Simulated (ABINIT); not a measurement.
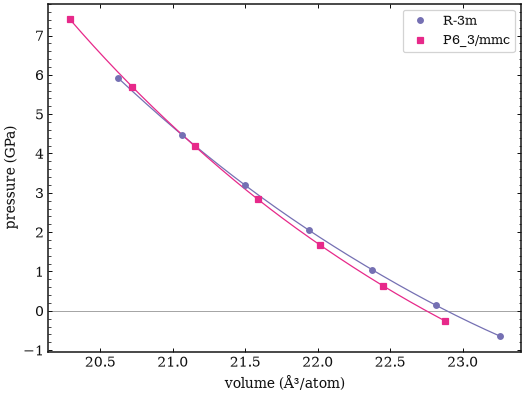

Computed with ABINIT 10.8.3: plane-wave DFT, no spin polarisation; energies at scaled volumes of the given cell, shape and fractions fixed, counted from the fit's minimum, third-order Birch-Murnaghan fit. Level: PBE.

| setting | value |
| --- | --- |
| occupations | Fermi–Dirac |
| smearing width | 0.05 eV |
| potentials | JTH PAW PBE v2.0 |
| wave cutoff | 598.7 eV |

Caption: Pressure against volume, with one curve for each structure, for Cd.

Settings that differ: R-3m: k mesh 10×10×10; P6_3/mmc: k mesh 10×10×5.

The fitted equilibrium volumes, smallest first, are P6_3/mmc 22.757, R-3m 22.902 Å³/atom. The fitted bulk moduli, smallest first, are R-3m 42.9, P6_3/mmc 46.4 GPa. For R-3m, the pressure falls from 5.92 GPa at volume 20.62 Å³/atom to −0.64 GPa at 23.26 Å³/atom, and changes sign near 22.90 Å³/atom. For P6_3/mmc, the pressure falls from 7.41 GPa at volume 20.29 Å³/atom to −0.26 GPa at 22.88 Å³/atom, and changes sign near 22.76 Å³/atom.

Limits of the calculation: pressures at fixed basis lie under the slope of the energies; shape and atomic fractions are frozen while scaling, which makes layered, chain and framework solids too stiff.

Of two timed runs behind this (PBE equation of state), the shorter took 3.1 min of wall time and the longer 6 min, on one thread of Arm Neoverse N1 or Arm Neoverse V1. Launch command: `abinit run.abi > log 2>&1`. The hosts were shared with other jobs, which can slow a run.
